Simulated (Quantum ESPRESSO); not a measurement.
# The valence band of Be2C as photoemission sees it, part 7 of 11

Aim: the valence spectrum of Be2C from He I to hard X-rays, and which orbitals make each feature.

Quantum ESPRESSO 7.5; DFT, PBE, plane waves, ultrasoft GBRV pseudopotentials, scalar-relativistic.

So far. Step 5 (The base run: bands): On this path the gap is indirect, 1.17 eV, with the valence top at Γ and the conduction bottom at X. The least direct gap is 4.15 eV. Step 6 (A coarser DOS mesh: self-consistent run): The run ends at a pressure of -0.28 GPa.

The database entry behind the starting cell differs from later determinations by our own check (0.1 to 0.3 % short, probably kX units), so it need not match the best structure at ambient conditions.

## (8) Projected DOS and spectra

projwfc.x splits the states by atom and shell, which the spectra need, since each shell has its own cross section.

Contents of projwfc.in:

```
&projwfc
  prefix = 'pes'
  outdir = './tmp'
  filpdos = 'pes'
  ngauss = 0
  degauss = 0.02205
  DeltaE = 0.05
  Emin = -17.36
  Emax = 22.64
/
```

Command:

```sh
OMP_NUM_THREADS=1 mpirun -n 4 projwfc.x -nk 4 -in projwfc.in > projwfc.out
```

The program printed:

```text
[banner, memory and clock lines left out]
Program PROJWFC v.7.5 starts

          URL

     ./tmp/pes.save/

     IMPORTANT: XC functional enforced from input :
     Exchange-correlation= PBE
                           (   1   4   3   4   0   0   0)
     Any further DFT definition will be discarded
     Please, verify this is what you really want

     G-vector sticks info

     Gaussian broadening (read from input): ngauss,degauss=   0    0.022050

     Calling projwave ....

  Problem Sizes
  natomwfc =           14
  nbnd     =           16
  nkstot   =           16
  npwx     =          596
  nkb      =           36

     Atomic states used for projection
     (read from pseudopotential files):

     state #   1: atom   1 (C  ), wfc  1 (l=0 m= 1)
     state #   2: atom   1 (C  ), wfc  2 (l=1 m= 1)
     state #   3: atom   1 (C  ), wfc  2 (l=1 m= 2)
     state #   4: atom   1 (C  ), wfc  2 (l=1 m= 3)
     state #   5: atom   2 (Be ), wfc  1 (l=0 m= 1)
     state #   6: atom   2 (Be ), wfc  2 (l=0 m= 1)
     state #   7: atom   2 (Be ), wfc  3 (l=1 m= 1)
     state #   8: atom   2 (Be ), wfc  3 (l=1 m= 2)
     state #   9: atom   2 (Be ), wfc  3 (l=1 m= 3)
     state #  10: atom   3 (Be ), wfc  1 (l=0 m= 1)
     state #  11: atom   3 (Be ), wfc  2 (l=0 m= 1)
     state #  12: atom   3 (Be ), wfc  3 (l=1 m= 1)
     state #  13: atom   3 (Be ), wfc  3 (l=1 m= 2)
     state #  14: atom   3 (Be ), wfc  3 (l=1 m= 3)

 k =   0.0000000000  0.0000000000  0.0000000000
==== e(   1) =   -89.37792 eV ====
     psi = 0.484*[#   5]+0.484*[#  10]+0.014*[#   6]+0.014*[#  11]+0.003*[#   1]

    |psi|^2 = 1.000
==== e(   2) =   -89.34400 eV ====
     psi = 0.486*[#   5]+0.486*[#  10]+0.014*[#   6]+0.014*[#  11]
    |psi|^2 = 1.000
==== e(   3) =    -4.96155 eV ====
     psi = 0.338*[#   6]+0.338*[#  11]+0.295*[#   1]+0.014*[#   5]+0.014*[#  10]

    |psi|^2 = 0.999
==== e(   4) =    10.05157 eV ====
     psi = 0.316*[#   2]+0.316*[#   3]+0.316*[#   4]+0.006*[#   7]+0.006*[#   8]
          +0.006*[#   9]+0.006*[#  12]+0.006*[#  13]+0.006*[#  14]
    |psi|^2 = 0.983
==== e(   5) =    10.05157 eV ====
     psi = 0.316*[#   2]+0.316*[#   3]+0.316*[#   4]+0.006*[#   7]+0.006*[#   8]
          +0.006*[#   9]+0.006*[#  12]+0.006*[#  13]+0.006*[#  14]
    |psi|^2 = 0.983
==== e(   6) =    10.05157 eV ====
     psi = 0.316*[#   2]+0.316*[#   3]+0.316*[#   4]+0.006*[#   7]+0.006*[#   8]
          +0.006*[#   9]+0.006*[#  12]+0.006*[#  13]+0.006*[#  14]
    |psi|^2 = 0.983
==== e(   7) =    14.20277 eV ====
     psi = 0.166*[#   7]+0.166*[#   8]+0.166*[#   9]+0.166*[#  12]+0.166*[#  13]
          +0.166*[#  14]
    |psi|^2 = 0.995
==== e(   8) =    14.20277 eV ====
     psi = 0.166*[#   7]+0.166*[#   8]+0.166*[#   9]+0.166*[#  12]+0.166*[#  13]
          +0.166*[#  14]
    |psi|^2 = 0.995
==== e(   9) =    14.20277 eV ====
     psi = 0.166*[#   7]+0.166*[#   8]+0.166*[#   9]+0.166*[#  12]+0.166*[#  13]
          +0.166*[#  14]
    |psi|^2 = 0.995
==== e(  10) =    16.82213 eV ====
     psi = 0.676*[#   1]+0.146*[#   6]+0.146*[#  11]+0.001*[#   5]+0.001*[#  10]

    |psi|^2 = 0.970
==== e(  11) =    23.24999 eV ====
     psi = 0.137*[#   7]+0.137*[#   8]+0.137*[#   9]+0.137*[#  12]+0.137*[#  13]
          +0.137*[#  14]+0.005*[#   2]+0.005*[#   3]+0.005*[#   4]
    |psi|^2 = 0.835
==== e(  12) =    23.24999 eV ====
     psi = 0.137*[#   7]+0.137*[#   8]+0.137*[#   9]+0.137*[#  12]+0.137*[#  13]
          +0.137*[#  14]+0.005*[#   2]+0.005*[#   3]+0.005*[#   4]
    |psi|^2 = 0.835
==== e(  13) =    23.24999 eV ====
     psi = 0.137*[#   7]+0.137*[#   8]+0.137*[#   9]+0.137*[#  12]+0.137*[#  13]
          +0.137*[#  14]+0.005*[#   2]+0.005*[#   3]+0.005*[#   4]
    |psi|^2 = 0.835
==== e(  14) =    26.72390 eV ====

    |psi|^2 = 0.000
==== e(  15) =    26.72390 eV ====

    |psi|^2 = 0.000
==== e(  16) =    29.45806 eV ====
     psi = 0.485*[#   6]+0.485*[#  11]+0.014*[#   5]+0.014*[#  10]
    |psi|^2 = 0.999

 k =   0.1178511302  0.1178511302 -0.1178511302
[...]
psi = 0.471*[#   5]+0.471*[#  10]+0.008*[#   7]+0.008*[#   8]+0.008*[#   9]
          +0.008*[#  12]+0.008*[#  13]+0.008*[#  14]+0.002*[#   6]+0.002*[#  11]
          +0.001*[#   2]+0.001*[#   3]+0.001*[#   4]
[...]
psi = 0.486*[#   5]+0.486*[#  10]+0.012*[#   6]+0.012*[#  11]
[...]
psi = 0.268*[#   1]+0.199*[#   6]+0.199*[#  11]+0.047*[#   7]+0.047*[#   8]
          +0.047*[#   9]+0.047*[#  12]+0.047*[#  13]+0.047*[#  14]+0.017*[#   5]
          +0.017*[#  10]+0.005*[#   2]+0.005*[#   3]+0.005*[#   4]
[...]
psi = 0.203*[#   2]+0.203*[#   3]+0.203*[#   4]+0.078*[#   1]+0.048*[#   7]
          +0.048*[#   8]+0.048*[#   9]+0.048*[#  12]+0.048*[#  13]+0.048*[#  14]
          +0.011*[#   6]+0.011*[#  11]
[...]
psi = 0.274*[#   2]+0.274*[#   3]+0.274*[#   4]+0.028*[#   7]+0.028*[#   8]
          +0.028*[#   9]+0.028*[#  12]+0.028*[#  13]+0.028*[#  14]
[...]
+0.028*[#   9]+0.028*[#  12]+0.028*[#  13]+0.028*[#  14]
[...]
+0.149*[#  14]+0.029*[#   2]+0.029*[#   3]+0.029*[#   4]
[...]
+0.149*[#  14]+0.029*[#   2]+0.029*[#   3]+0.029*[#   4]
[...]
+0.086*[#  13]+0.086*[#  14]+0.071*[#   6]+0.071*[#  11]+0.030*[#   2]
          +0.030*[#   3]+0.030*[#   4]
[...]
+0.056*[#   8]+0.056*[#   9]+0.056*[#  12]+0.056*[#  13]+0.056*[#  14]
          +0.018*[#   6]+0.018*[#  11]+0.003*[#   5]+0.003*[#  10]
[...]
+0.113*[#  14]+0.015*[#   2]+0.015*[#   3]+0.015*[#   4]
[...]
+0.113*[#  14]+0.015*[#   2]+0.015*[#   3]+0.015*[#   4]
[...]
+0.054*[#  12]+0.054*[#  13]+0.054*[#  14]+0.014*[#   2]+0.014*[#   3]
          +0.014*[#   4]+0.012*[#   1]+0.006*[#   5]+0.006*[#  10]
[...]
+0.014*[#   9]+0.014*[#  10]+0.014*[#  12]+0.014*[#  13]+0.014*[#  14]
          +0.002*[#   2]+0.002*[#   3]+0.002*[#   4]
[...]
+0.018*[#  14]
[...]
+0.018*[#  14]
[...]
k =   0.2357022604  0.2357022604 -0.2357022604
[...]
+0.009*[#  12]+0.009*[#  13]+0.009*[#  14]+0.002*[#   2]+0.002*[#   3]
          +0.002*[#   4]
[...]
+0.002*[#   8]+0.002*[#   9]+0.002*[#  12]+0.002*[#  13]+0.002*[#  14]

[...]
+0.077*[#   9]+0.077*[#  12]+0.077*[#  13]+0.077*[#  14]+0.013*[#   5]
          +0.013*[#  10]+0.010*[#   2]+0.010*[#   3]+0.010*[#   4]
[...]
+0.002*[#  12]+0.002*[#  13]+0.002*[#  14]
[...]
+0.012*[#  10]
[...]
+0.002*[#  14]
[...]
+0.002*[#  14]
[...]
k =   0.2357022604  0.0000000000 -0.0000000000
[...]
+0.002*[#   4]
[...]
psi = 0.487*[#   5]+0.487*[#  10]+0.012*[#   6]+0.012*[#  11]
[...]
+0.003*[#  13]+0.003*[#  14]
[...]
+0.147*[#  14]+0.055*[#   6]+0.055*[#  11]
[...]
psi = 0.011*[#   1]+0.006*[#   6]+0.006*[#  11]
[...]
k =   0.3535533906  0.1178511302 -0.1178511302
[...]
+0.003*[#   4]
[...]
+0.027*[#  13]+0.027*[#  14]
[...]
+0.068*[#  13]+0.068*[#  14]
[...]
+0.067*[#  13]+0.067*[#  14]
[...]
+0.001*[#  10]
[...]
k =  -0.2357022604 -0.4714045208  0.4714045208
[...]
+0.003*[#   4]+0.002*[#   6]+0.002*[#  11]
[...]
+0.002*[#   2]+0.002*[#   3]+0.002*[#   4]
[...]
+0.037*[#  11]+0.024*[#   1]
[...]
+0.035*[#   3]+0.035*[#   4]
[...]
+0.033*[#   3]+0.033*[#   4]
[...]
+0.008*[#  11]+0.001*[#   1]
[...]
k =  -0.1178511302 -0.3535533906  0.3535533906
[...]
+0.003*[#   4]+0.001*[#   6]+0.001*[#  11]
[...]
+0.001*[#   2]+0.001*[#   3]+0.001*[#   4]
[...]
+0.051*[#   4]+0.037*[#   1]
[...]
+0.033*[#   3]+0.033*[#   4]
[...]
+0.021*[#  14]+0.005*[#   1]
[...]
+0.011*[#  12]+0.011*[#  13]+0.011*[#  14]
[...]
k =   0.0000000000 -0.2357022604  0.2357022604
[...]
+0.039*[#   3]+0.039*[#   4]
[...]
+0.005*[#   5]+0.005*[#  10]
[...]
+0.011*[#   4]+0.002*[#   5]+0.002*[#  10]
[...]
+0.011*[#   4]+0.010*[#   5]+0.010*[#  10]
[...]
k =   0.4714045208  0.0000000000 -0.0000000000
[...]
psi = 0.492*[#   5]+0.492*[#  10]+0.007*[#   6]+0.007*[#  11]
[...]
+0.093*[#   1]+0.003*[#   5]+0.003*[#  10]
[...]
k =  -0.1178511302 -0.5892556510  0.5892556510
[...]
psi = 0.492*[#   5]+0.492*[#  10]+0.005*[#   6]+0.005*[#  11]
[...]
+0.018*[#  14]+0.004*[#   5]+0.004*[#  10]
[...]
k =  -0.0000000000 -0.4714045208  0.4714045208
[...]
k =  -0.7071067812  0.0000000000  0.0000000000
[...]
psi = 0.495*[#   5]+0.495*[#  10]+0.005*[#   6]+0.005*[#  11]
[...]
psi = 0.487*[#   6]+0.487*[#  11]+0.005*[#   5]+0.005*[#  10]
[...]
k =  -0.2357022604 -0.4714045208  0.7071067812
[...]
+0.019*[#   6]+0.019*[#  11]+0.002*[#   5]+0.002*[#  10]
[...]
+0.029*[#   3]+0.029*[#   4]
[...]
+0.059*[#  13]+0.059*[#  14]
[...]
+0.044*[#   4]+0.037*[#   1]+0.006*[#   5]+0.006*[#  10]
[...]
+0.003*[#  13]+0.003*[#  14]
[...]
+0.001*[#   6]+0.001*[#  11]
[...]
k =  -0.1178511302 -0.3535533906  0.5892556510
[...]
+0.002*[#  12]+0.002*[#  13]+0.002*[#  14]
[...]
+0.003*[#   3]+0.003*[#   4]+0.002*[#   5]+0.002*[#  10]
[...]
+0.054*[#  11]+0.005*[#   5]+0.005*[#  10]
[...]
+0.042*[#  14]+0.022*[#   1]+0.002*[#   5]+0.002*[#  10]
[...]
+0.026*[#  11]
[...]
+0.047*[#  11]
[...]
+0.080*[#   9]+0.080*[#  12]+0.080*[#  13]+0.080*[#  14]
[...]
+0.043*[#   4]+0.003*[#   5]+0.003*[#  10]
[...]
+0.004*[#  10]+0.002*[#   2]+0.002*[#   3]+0.002*[#   4]
[...]
+0.050*[#  14]+0.022*[#   1]+0.002*[#   5]+0.002*[#  10]
[...]
+0.010*[#  11]
[...]
+0.004*[#   4]+0.003*[#   5]+0.003*[#  10]
[...]
+0.020*[#   6]+0.020*[#  11]+0.002*[#   5]+0.002*[#  10]
[...]
+0.005*[#  11]
[...]
+0.002*[#   6]+0.002*[#  11]
[...]
k =  -0.7071067812  0.2357022604  0.0000000000
[...]
+0.001*[#   6]+0.001*[#  11]
[...]
+0.001*[#   3]+0.001*[#   4]
[...]
+0.082*[#  13]+0.082*[#  14]
[...]
+0.020*[#  14]+0.005*[#   5]+0.005*[#  10]
[...]
+0.051*[#  11]+0.002*[#   5]+0.002*[#  10]
[...]
+0.065*[#   8]+0.065*[#   9]+0.065*[#  12]+0.065*[#  13]+0.065*[#  14]

[...]
+0.022*[#  12]+0.022*[#  13]+0.022*[#  14]+0.006*[#   5]+0.006*[#  10]
          +0.004*[#   2]+0.004*[#   3]+0.004*[#   4]
[...]
==== e(   9) =    20.03166 eV ====
     psi = 0.197*[#   1]+0.078*[#   7]+0.078*[#   8]+0.078*[#   9]+0.078*[#  12]
          +0.078*[#  13]+0.078*[#  14]+0.077*[#   2]+0.077*[#   3]+0.077*[#   4]

    |psi|^2 = 0.900
==== e(  10) =    21.98090 eV ====
     psi = 0.275*[#   6]+0.275*[#  11]+0.058*[#   7]+0.058*[#   8]+0.058*[#   9]
          +0.058*[#  12]+0.058*[#  13]+0.058*[#  14]+0.014*[#   2]+0.014*[#   3]
          +0.014*[#   4]+0.006*[#   5]+0.006*[#  10]
    |psi|^2 = 0.949
==== e(  11) =    23.85640 eV ====
     psi = 0.135*[#   2]+0.135*[#   3]+0.135*[#   4]+0.087*[#   7]+0.087*[#   8]
          +0.087*[#   9]+0.087*[#  12]+0.087*[#  13]+0.087*[#  14]+0.023*[#   6]
          +0.023*[#  11]
    |psi|^2 = 0.971
==== e(  12) =    25.14565 eV ====
     psi = 0.105*[#   2]+0.105*[#   3]+0.105*[#   4]+0.085*[#   6]+0.085*[#  11]
          +0.081*[#   7]+0.081*[#   8]+0.081*[#   9]+0.081*[#  12]+0.081*[#  13]
          +0.081*[#  14]
    |psi|^2 = 0.972
==== e(  13) =    26.83594 eV ====
     psi = 0.162*[#   7]+0.162*[#   8]+0.162*[#   9]+0.162*[#  12]+0.162*[#  13]
          +0.162*[#  14]
    |psi|^2 = 0.972
==== e(  14) =    28.97066 eV ====
     psi = 0.166*[#   7]+0.166*[#   8]+0.166*[#   9]+0.166*[#  12]+0.166*[#  13]
          +0.166*[#  14]
    |psi|^2 = 0.993
==== e(  15) =    31.38009 eV ====
     psi = 0.023*[#   2]+0.023*[#   3]+0.023*[#   4]+0.011*[#   1]+0.005*[#   7]
          +0.005*[#   8]+0.005*[#   9]+0.005*[#  12]+0.005*[#  13]+0.005*[#  14]

    |psi|^2 = 0.110
==== e(  16) =    34.76281 eV ====
     psi = 0.025*[#   1]+0.005*[#   7]+0.005*[#   8]+0.005*[#   9]+0.005*[#  12]
          +0.005*[#  13]+0.005*[#  14]+0.003*[#   2]+0.003*[#   3]+0.003*[#   4]

    |psi|^2 = 0.063

Lowdin Charges:

     Atom #   1: total charge =   4.4951, s =  0.9096,
     Atom #   1: total charge =   4.4951, p =  3.5855, pz=  1.1952, px=  1.1952, py=  1.1952,
     Atom #   2: total charge =   3.7419, s =  2.2894,
     Atom #   2: total charge =   3.7419, p =  1.4525, pz=  0.4842, px=  0.4842, py=  0.4842,
     Atom #   3: total charge =   3.7419, s =  2.2894,
     Atom #   3: total charge =   3.7419, p =  1.4525, pz=  0.4842, px=  0.4842, py=  0.4842,
     Spilling Parameter:   0.0018

Note: The following floating-point exceptions are signalling: IEEE_UNDERFLOW_FLAG
Note: The following floating-point exceptions are signalling: IEEE_UNDERFLOW_FLAG
Note: The following floating-point exceptions are signalling: IEEE_UNDERFLOW_FLAG
```

Elapsed: 0.81 s, on 4 MPI ranks of Arm Neoverse V2, shared host.

Numbers from this step:

| Quantity | Value |
| --- | --- |
| share of occupied states in no projected shell | 0.0023 of the occupied states in the window |

The DOS has structure finer than the step of the table below, so its rows give means over 2.5 eV, whole bins alone (the curve runs from -17.1 to 12.6 eV). Peaks (eV: height): total -5.14: 1.3, 5.26: 1.59, 7.66: 1.71, 10.96: 2.12; C 2p -6.44: 0.546, -5.14: 0.720, -3.24: 0.809, -2.04: 0.737; Be 2p -12.34: 0.471, 5.16: 1.01, 7.06: 0.892, 10.96: 1.29; C 2s -13.44: 0.164, -12.34: 0.36, -11.44: 0.451, 8.16: 0.269; Be 2s 5.26: 0.181, 6.86: 0.423, 10.16: 0.302, 11.96: 0.339.

DOS against E, zero at the valence-band maximum; means over each step; values in states/eV/cell:

```tsv
E (eV)	total	C 2p	Be 2p	C 2s	Be 2s
-15.0	0.0952	0.00209	0.0329	0.0259	0.0341
-12.5	0.643	0.0149	0.306	0.247	0.0739
-10.0	0.0679	0.00313	0.0324	0.0300	0.00226
-7.5	0.526	0.248	0.191	0.0222	0.0636
-5.0	0.906	0.499	0.308	0.0259	0.0716
-2.5	0.841	0.555	0.244	0.0126	0.0261
0.0	0.127	0.100	0.0221	0.00329	3.7e-5
2.5	0.126	0.0125	0.0536	0.0411	0.00880
5.0	0.897	0.118	0.555	0.0787	0.102
7.5	1.21	0.123	0.592	0.179	0.267
10.0	1.01	0.203	0.518	0.0526	0.141
```

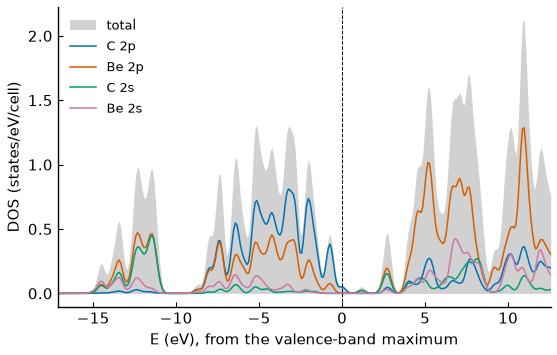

DOS against E.

This run's widths, added to any smearing of the DOS itself: Gaussian 0.3 eV, Lorentzian 0.2 eV. Intensity against binding energy, zero at the valence-band maximum; values in % of the maximum within 13 eV:

```tsv
binding energy (eV)	21.2 eV	60 eV	400 eV	1486.7 eV	9251.7 eV
0	8.39	8.45	1.72	0.563	0.217
2	79.7	80.6	19.3	8.49	5.21
4	76.5	75.9	18.5	8.30	5.13
6	51.2	54.8	19.8	12.6	10.1
8	28.5	29.8	10.3	6.30	4.89
10	0.941	2.34	2.49	2.36	2.32
12	-	60.4	88.9	88.2	87.8
14	-	17.2	22.3	21.4	20.8
16	-	0.709	0.830	0.787	0.765
```

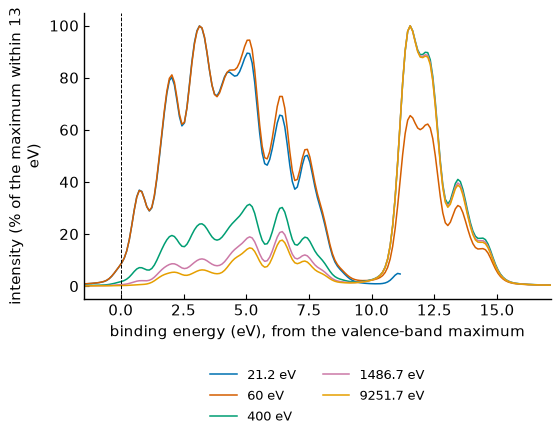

Intensity, plotted against binding energy.

Spectra as before, but with a recipe of its own (widths, and in some runs the light), which changes peak heights and what is resolved: Gaussian 0.3 eV, Lorentzian 0.2 eV plus 0 times the binding energy, unpolarised light, analyser at 90°, Fermi edge at 77 K; some photon energies differ too.

(Continued in part 8 of 11.)

[Logs are printed without paths, hosts, clocks, repeated set-up lines and the standing remarks that a program may print on its own settings, such as how far it seeks lower states.]

[Hosts, paths, dates, database ids (printed as entryN), source tags and the programs' standing remarks are cut or masked in the printed files.]

[Maps of the electrostatic potential energy from the unnamed code leave out the sawtooth potential of an applied field or a dipole correction, so their vacuum need not be flat; work functions include it.]

[Peak lists hold at most the 14 tallest peaks of each spectrum; further lines can be left out.]
